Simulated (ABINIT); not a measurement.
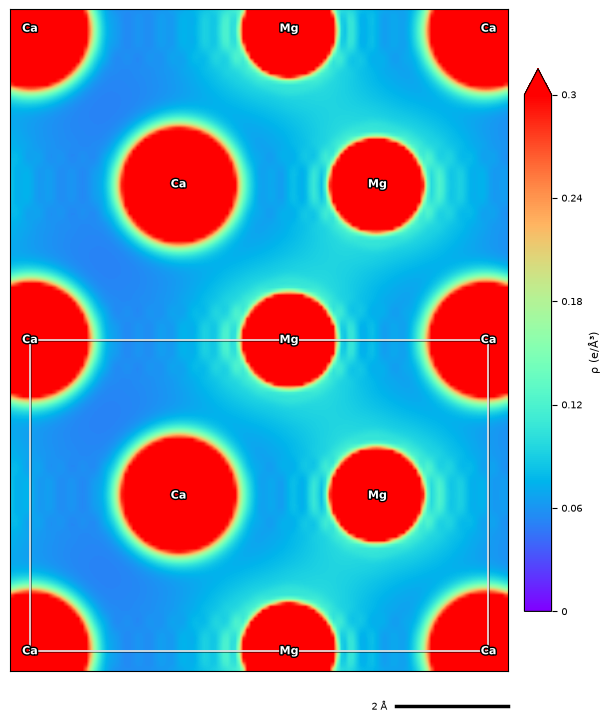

CaMg. Valence pseudo-density on the (110) plane of the conventional cell.

Space group P4/nmm; a structure from a database of computed crystals, not necessarily the ambient phase; a generated structure, not necessarily the stable one.

The calculation used ABINIT 10.8.3, ABINIT Kohn-Sham DFT of a periodic cell, PBE, JTH PAW PBE v2.0.

Core electrons are frozen (PAW), and the valence fields are smoothed inside the atomic spheres.

```
Ca Mg
1.0
     3.93082    0.00000    0.00000
     0.00000    3.93082    0.00000
     0.00000    0.00000    8.19017
Ca Mg
2 2
Direct
  0.00000 0.50000 0.83801
  0.50000 0.00000 0.16199
  0.00000 0.50000 0.40365
  0.50000 0.00000 0.59635
```

Question: What do the fields say about this system?

Answer: The plane passes through Ca and Mg nuclei.
Mg–Mg (3.20 Å): the density is about 0.09 e/Å³ at the midpoint.
Ca–Mg (3.41 Å): ρ at the midpoint is about 0.08 e/Å³.
Ca–Ca (3.84 Å): the density is about 0.05 e/Å³ at the midpoint.
Ca–Mg (3.56 Å): the density is about 0.07 e/Å³ at the midpoint.
Between the atoms the lowest density in this plane is 0.05 e/Å³.

Cost: the ABINIT run behind this (4 atoms in its input) needed 2.7 min on one thread of Arm Neoverse N1. Command: `abinit run.abi > log 2>&1`. The host was shared with other jobs.
